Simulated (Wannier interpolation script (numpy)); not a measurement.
# How Hf turns charge current into spin current

Hafnium (Hf), hexagonal, space group P6₃/mmc (No. 194), with a = 3.197 Å and c = 5.058 Å. The sum runs over 90 × 90 × 54 k-points of a Wannier model, built from a PBE run with spin–orbit coupling in Quantum ESPRESSO on 5 × 5 × 3 points, with Fermi occupations at 300 K. Here σ^z_xy means spin along z carried along x by a field along y, in units of (ħ/e) S/cm; papers that use ħ/2e print twice the number. Here x lies along a and z along c.

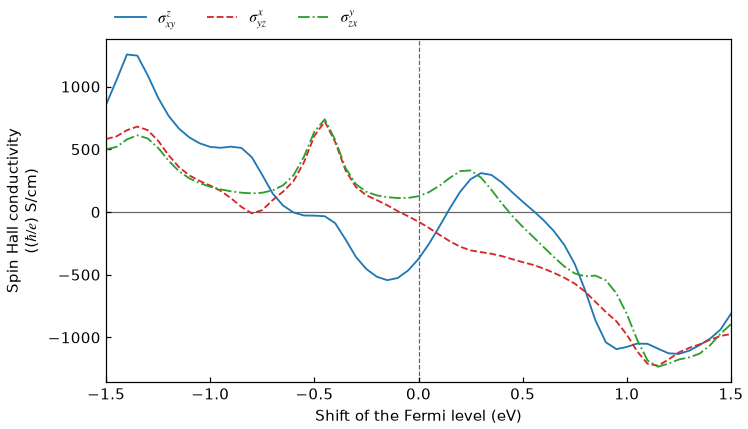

At the Fermi level the component σ^z_xy is −374 (ħ/e) S/cm. It is sensitive to the filling: within 0.1 eV to either side it ranges from −527 to −116 (ħ/e) S/cm. σ^z_xy changes sign at about −0.60, +0.15 and +0.55 eV. σ^z_xy lies farthest from zero at −1.40 eV, with 1260 (ħ/e) S/cm. Other potentials or Wannier functions can move such values by a tenth or more. Small kinks in the curve can come from the finite mesh. The other components shown are σ^x_yz = −77 and σ^y_zx = 126 (ħ/e) S/cm at the Fermi level, so the response depends on how spin and current lie to the crystal axes. The bands are held fixed while the Fermi level moves. Impurity scattering (skew scattering, side jump) isn't included.

Values given without a source come from calculations.

Measured cost of this study's runs, whether or not they are used above (PBE, spin-orbit, Hf, 2 atoms, cutoff 666.7 eV), on shared hosts:

| program | run | k-mesh | hardware | wall time |
| --- | --- | --- | --- | --- |
| Quantum ESPRESSO's pw.x | SCF | 8×8×4 | 4 MPI ranks of Arm Neoverse V1 | 31 s |
| Quantum ESPRESSO's pw.x | states at fixed density | 5×5×3 | 4 MPI ranks of Arm Neoverse V1 | 2.1 min |
| Wannier interpolation script | sums over meshes up to 90×90×54 | 5×5×3 | 4 threads of Arm Neoverse V1 | 47 s |

Each time is that of one step. Some steps read the files of earlier runs, which need not all be listed here.
